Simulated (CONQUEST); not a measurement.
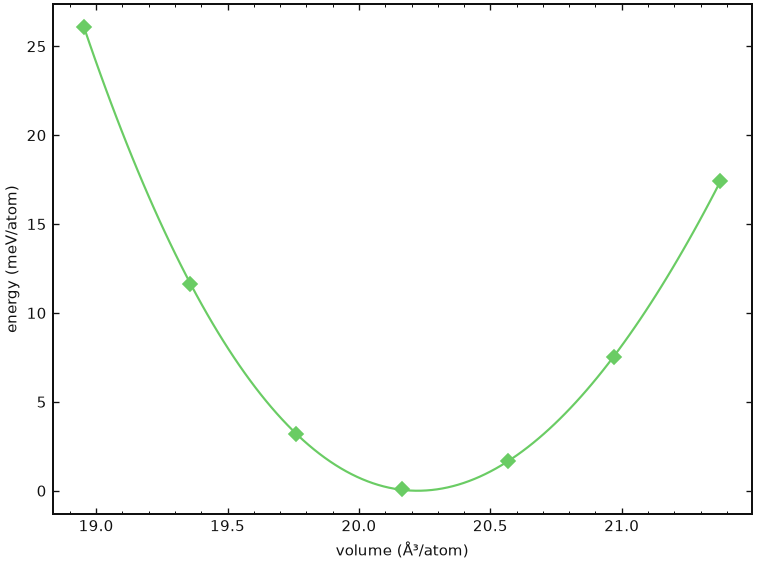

The picture above shows the energy against volume for Si, space group Fd-3m (No. 227).

Cell as given: a = 3.849 Å, b = 3.849 Å, c = 5.444 Å, α = 90.00°, β = 90.00°, γ = 90.00°; 4 atoms.

Computed with CONQUEST 1.3: DFT in numerical atomic orbitals with pseudopotentials, no spin polarisation; energies at scaled volumes of the given cell, shape and fractions fixed, counted from the fit's minimum, third-order Birch-Murnaghan fit. Level: PBEsol.

| setting | value |
| --- | --- |
| k mesh | 7×7×5 |
| occupations | Fermi–Dirac |
| smearing width | 0.05 eV |
| potentials | PseudoDojo NC PBEsol |
| program settings | basis DZP, grid points 36,36,60 |

How stiff is the solid, and where is its volume at rest?

Answer. A third-order Birch–Murnaghan fit gives V0 = 20.22 Å³/atom, B0 = 93.6 GPa and B′ = 4.3.

The computed values:

```
volume (Å³/atom)  energy (meV/atom)
           18.95              26.07
           19.36              11.62
           19.76               3.21
           20.16               0.12
           20.57               1.66
           20.97               7.52
           21.37              17.41
```

The PBEsol equation of state behind this took 4.9 min (wall time) on one thread of Intel Xeon Platinum 8375C (Ice Lake). The host was shared, so the time is rough.
